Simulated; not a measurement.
## ReW$_{4}$: single-point calculation

- system: ReW$_{4}$ (Fmmm, 5 atoms in the cell)
- method: DFT PBEsol, scalar-relativistic, plane waves, PAW, no spin polarisation

The structure derives from a Materials Project entry. Figures and captions count atoms from 1; the log counts them from 0 in places.

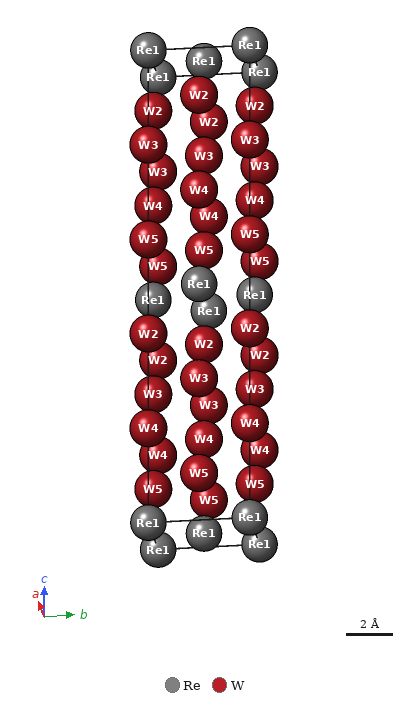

Figure 1. The structure as given in the input (spheres-only view of the cell 4 times as large as that of the calculation, set on its symmetry axes, seen at an oblique angle; atoms are numbered from 1 in the order of the input).

### Input
```yaml
crystal:
  lattice:
    - [1.58507966, 2.2477739887, 0.0]
    - [1.58507966, -2.2477739887, 0.0]
    - [-1.58507966, 0.0, -11.1982246114]
  atoms:
    - { symbol: Re, position: [0.0, 0.0, 0.0] }
    - { symbol: W, position: [0.59955568, 0.59955568, 0.19911136] }
    - { symbol: W, position: [0.19978782, 0.19978782, 0.39957564] }
    - { symbol: W, position: [0.80021218, 0.80021218, 0.60042436] }
    - { symbol: W, position: [0.40044432, 0.40044432, 0.80088864] }
basis:
  ecutwfc: 420
  fft_grid_basis: typed
kpoints:
  mp_grid: { grid: [14, 14, 14] }
hamiltonian:
  xc: pbesol
scf:
  occupations: { method: gaussian, width: 0.05 }
output:
  forces: true
  stress: true
  eigenvalues: true
  bader: true
  write_density: true
  volumetric_format: npy
```

Hardware: 2 threads of Intel Xeon @ 2.50GHz (Skylake/Cascade Lake), 16 GiB of memory available, shared host.

Command:
```bash
dft run input.yaml --threads 2 --pin off --max-ram 4096MiB --backend cpu --events-out ev --progress --plain --runs-dir out
```

### The program's output
```
Engine: dft, x86_64-unknown-linux-gnu
Pseudopotentials: kind: paw
Pseudopotential: Re, paw, valence charge 15, recommended cutoff 420 eV (normal), Re.paw
Pseudopotential: W, paw, valence charge 14, recommended cutoff 420 eV (normal), W.paw
Functional definition: PBEsol
  exchange = pbesol_x
  correlation = pbesol_c
Crystal: 5 atoms, lattice volume = 79.796 Å³
Basis set: ecut = 420 eV, 1591 PW (Γ), exchange–correlation on 40×40×160 points (8 copies of the dense FFT grid, shifted against one another)
Bands: 43, of which v1, the nominal top of the filled ones, is band 36 counted from 1 (35 counted from 0)
Symmetry: 8 space group operations
Space group: Fmmm (ITA 69), of the structure as read, at distance tolerance 4.3e-5 Å
k-points: 428 of 2744
Non-local potential: Re, projectors of the file, l = 0: 3, l = 1: 2, l = 2: 2, l = 3: 1
Non-local potential: W, projectors of the file, l = 0: 3, l = 1: 2, l = 2: 2, l = 3: 1
PAW form: soft (Blöchl's): semilocal exchange-correlation on the pseudo side does not see the compensation charge
PAW frozen core: Re, regenerated for the run's functional, and the local potential with it (the file was generated under x = pbe(κ = 0.804, μ = 0.2195149727645171), c = pbe(β = 0.06672455060314922))
PAW frozen core: W, regenerated for the run's functional, and the local potential with it (the file was generated under x = pbe(κ = 0.804, μ = 0.2195149727645171), c = pbe(β = 0.06672455060314922))
PAW one-centre angular grid: Re, 590 points (default); XC on 64 Gauss nodes
PAW one-centre angular grid: W, 590 points (default); XC on 64 Gauss nodes
Initial density: superposition of atomic densities (neutral atoms: chi_scale 0, normalization atom), corrected by the library's trained network
Initial wavefunctions: pseudopotential atomic-orbital guess
Functional: x = pbesol(κ = 0.804, μ = 0.12345679012345678), c = pbesol(β = 0.046)
SCF iter   1: F=—  HF=-51763.138512 eV  |F-HF|=—  |Δ(HF+E_count)|=         —  Δρ=5.27e-3  dr2=7.22e-2  ethr=1.77e-3  ⟨swp⟩=4.7  Hψ=60785  notcnv=0  defer=2
preconditioner: auto → Kerker (q_TF=auto, 2.676 Å⁻¹)  [metal: Δε(μ)=0.002 eV  Ē_g=5.221 eV  σ=0.050 eV  W_gap=0.03  n_scr=24 (ndim 8)  ℏωp=23.1 eV  f_vac=0.000  D(μ)=3.07/eV (n_scr^D=24)]
SCF iter   2: F=—  HF=-51763.135543 eV  |F-HF|=—  |Δ(HF+E_count)|=   2.97e-3  Δρ=2.91e-3  dr2=2.42e-2  ethr=1.02e-4  ⟨swp⟩=1.3  Hψ=22130  notcnv=0  defer=14
SCF iter   3: F=—  HF=-51763.133715 eV  |F-HF|=—  |Δ(HF+E_count)|=   1.83e-3  Δρ=3.46e-4  dr2=2.40e-4  ethr=3.41e-5  ⟨swp⟩=1.8  Hψ=19300  notcnv=0  defer=14
SCF iter   4: F=—  HF=-51763.133668 eV  |F-HF|=—  |Δ(HF+E_count)|=   4.74e-5  Δρ=7.34e-5  dr2=3.26e-5  ethr=3.37e-7  ⟨swp⟩=2.0  Hψ=24897  notcnv=0  defer=14
SCF iter   5: F=—  HF=-51763.133648 eV  |F-HF|=—  |Δ(HF+E_count)|=   2.01e-5  Δρ=2.14e-5  dr2=9.88e-7  ethr=4.60e-8  ⟨swp⟩=1.4  Hψ=17899  notcnv=0  defer=14
SCF iter   6: F=-51763.133648 eV  HF=-51763.133648 eV  |F-HF|=4.09e-8  |Δ(HF+E_count)|=   9.42e-8  Δρ=3.53e-6  dr2=4.56e-8  ethr=1.41e-10  ⟨swp⟩=8.8  Hψ=74560  notcnv=0
SCF 1 converged in 6 iterations: F = -51763.133648 eV  dr2 = 4.56e-8
  greatest PAW one-centre occupation: 1.000 electrons in one spin orbital (limit 2), on the W atom at site 4 (counted from 0), in its partial waves of l = 0
```

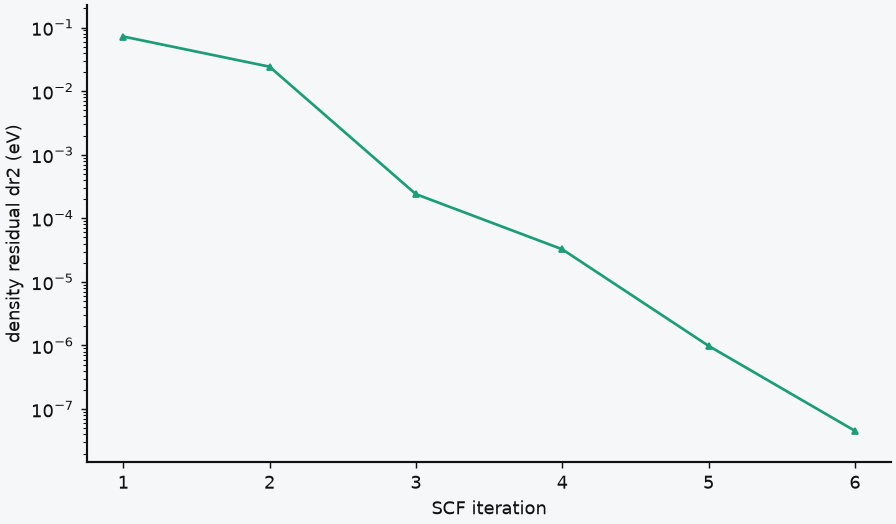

Figure 2. Convergence of the self-consistent field: density residual dr2 against the SCF iteration. The residual falls at every step.

```
SCF converged after 6 iterations
Free energy (F): -51763.133648 eV
Harris-Foulkes:  -51763.133648 eV  (|F-HF|=4.09e-8)
Internal energy: -51763.129481 eV  (E = F + TS)
E sigma→0 (E₀):  -51763.131564 eV
Entropy (-TS):   -0.004167 eV (-0.833 meV/atom)
Fermi energy:    22.370937 eV
--- Per-component energies (eV) ---
  E_band       = -449.418675
  E_kinetic    = 2336.152180
  E_local      = -3273.095262  (includes V_loc(G=0)·N_el)
  E_nonlocal   = 62.357676
  E_hartree    = 1167.272612
  E_xc         = -1460.185504
  E_vxc        = -1256.046209  (∫ρ·V_xc dr)
  E_paw        = -42274.570743  (= ΣΔE_a)
  E_vpaw       = -653.332968  (= ΣTr[D̂ρ^β])
  E_aug_tail   = -0.000330  (compensation charges beyond the density's cutoff)
  E_ewald      = -8322.180540
  E_core_change = 1.120430  (= ΣΔE_core)
  E_smearing   = -0.004167  (= −TS)
  E_closure    = 0.000000  (closes the sum)
  Σ components = -51763.133648   (vs F -51763.133648, Δ=0.00e0)
--- Forces (eV/Å), atoms counted from 1 ---
  atom   1  Re     0.00000000     0.00000000     0.00000000
  atom   2  W     -0.00000000    -0.00000000     0.20136929
  atom   3  W      0.00000000     0.00000000     0.05334585
  atom   4  W     -0.00000000    -0.00000000    -0.05334585
  atom   5  W      0.00000000     0.00000000    -0.20136929
  max |Σ_I F_I| component: 7.89e-31 eV/Å
--- Stress (GPa, compression-positive) ---
       -9.602750      -0.000000      -0.000000
       -0.000000      -9.502972       0.000000
       -0.000000       0.000000      -9.345894
  P = ⅓ Tr σ = -9.4839 GPa (-94.839 kbar)
--- Band table (eV; the first three rows and the last of 428) ---
  k-point 0: bands = ["-58.2005", "-51.8439", "-51.8420", "-51.6970", "-51.6350", "-20.1180", "-19.8024", "-19.6241", "-16.5374", "-16.2761", "-15.9093", "-15.7753", "-15.7268", "-15.5668", "-15.4979", "-15.4978", "-15.4940", "-15.4072", "-15.3571", "-15.3545", "12.5666", "14.2207", "14.3585", "15.8289", "16.1094", "18.4067", "18.9896", "19.8414", "20.1327", "20.1332", "20.5735", "20.6612", "20.9228", "20.9666", "21.6408", "21.6706", "22.4179", "22.8212", "22.8449", "23.2688", "23.7255", "24.1637", "24.3962"]
  k-point 1: bands = ["-58.2005", "-51.8439", "-51.8420", "-51.6970", "-51.6350", "-20.1180", "-19.8024", "-19.6241", "-16.5365", "-16.2781", "-15.9076", "-15.7751", "-15.7271", "-15.5667", "-15.4979", "-15.4978", "-15.4945", "-15.4073", "-15.3571", "-15.3545", "12.5760", "14.0792", "14.5023", "15.8259", "16.1054", "18.4051", "18.9966", "19.8131", "20.1294", "20.1603", "20.5746", "20.6682", "20.9264", "20.9618", "21.4234", "21.8915", "22.3187", "22.8484", "22.9364", "23.2688", "23.7326", "24.1599", "24.3854"]
  k-point 2: bands = ["-58.2005", "-51.8440", "-51.8419", "-51.6970", "-51.6350", "-20.1180", "-19.8024", "-19.6241", "-16.5339", "-16.2839", "-15.9031", "-15.7747", "-15.7278", "-15.5663", "-15.4979", "-15.4978", "-15.4958", "-15.4074", "-15.3571", "-15.3545", "12.6038", "13.8918", "14.6963", "15.8165", "16.0935", "18.4008", "19.0172", "19.7482", "20.1200", "20.2229", "20.5769", "20.6888", "20.9358", "20.9477", "21.2048", "22.1210", "22.1440", "22.8582", "23.1593", "23.2689", "23.7536", "24.1492", "24.3554"]
  k-point 427: bands = ["-58.1234", "-51.7280", "-51.7268", "-51.5793", "-51.5323", "-20.4259", "-20.1343", "-19.9636", "-16.6351", "-16.5919", "-16.4429", "-16.2955", "-16.2292", "-16.1899", "-16.1779", "-16.0691", "-15.9949", "-15.8221", "-15.7539", "-15.4658", "16.0947", "16.3437", "16.3866", "16.5059", "17.2289", "17.3471", "17.6930", "17.8347", "18.7490", "19.2925", "21.2823", "21.3313", "22.4063", "22.4283", "22.7301", "23.0336", "23.2590", "23.5175", "25.8916", "26.4650", "26.7045", "27.0172", "27.1125"]
--- Bader charges: 5 sites ---
  site symbol  charge [e]  shift [e]
     0     Re     -0.3367     0.0000
     1      W      0.1615     0.0000
     2      W      0.0069     0.0000
     3      W      0.0069     0.0000
     4      W      0.1614     0.0000
  estimated error of the sums over rays = 4.8e-4 e
```

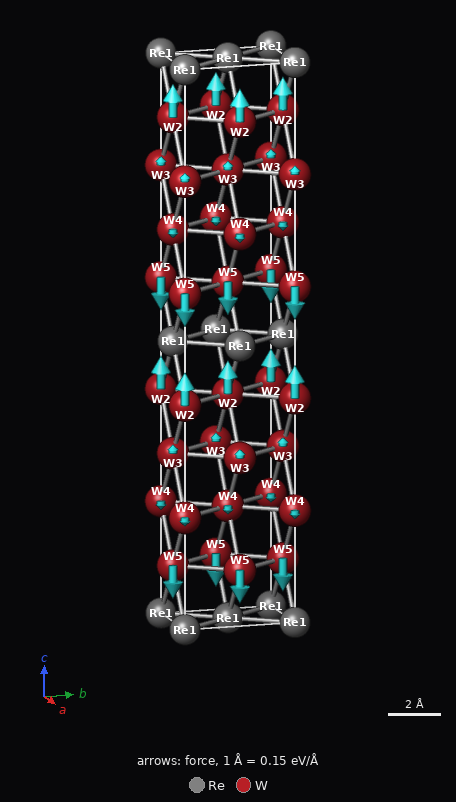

Figure 3. Forces on the atoms as teal arrows (ball-and-stick view of the cell 4 times as large as that of the calculation, set on its symmetry axes, seen slightly off an axis; atoms are numbered from 1 in the order of the input). The largest act on W2, W5 (0.20 eV/Å). The geometry is not a stationary point of this energy.

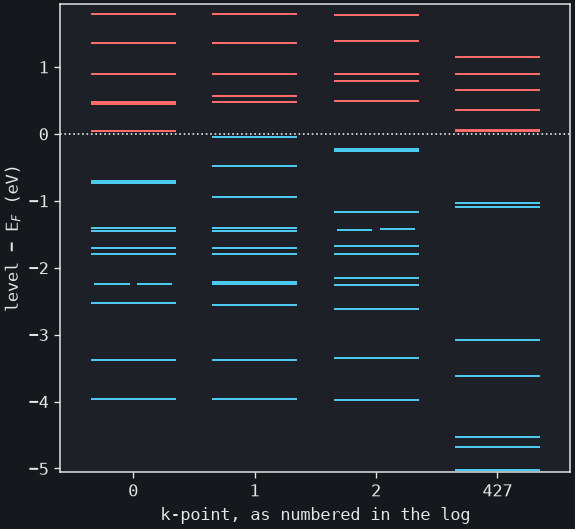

Figure 4. Kohn–Sham levels near the Fermi level (dotted) at the few k-points that the log prints; levels within 0.02 eV of each other stand side by side. The system is metallic on the full mesh.

### Key numbers

```tsv
quantity	value
outcome	converged
space group (tolerance 0.01 Å)	Fmmm (69)
electrons treated	71
free energy	−51763.1336 eV
Fermi energy	22.371 eV
gap on the k-point mesh	none (metallic)
pressure	−9.48 GPa
largest force (length of the vector)	0.201 eV/Å
wall time	77 s (CPU time 2.5 min)
peak memory	1.2 GiB
```

### Remarks

Spin–orbit coupling is left out, which matters for Re and W. The cell is under a tension of 9.5 GPa at this level, so it is not at its equilibrium volume.
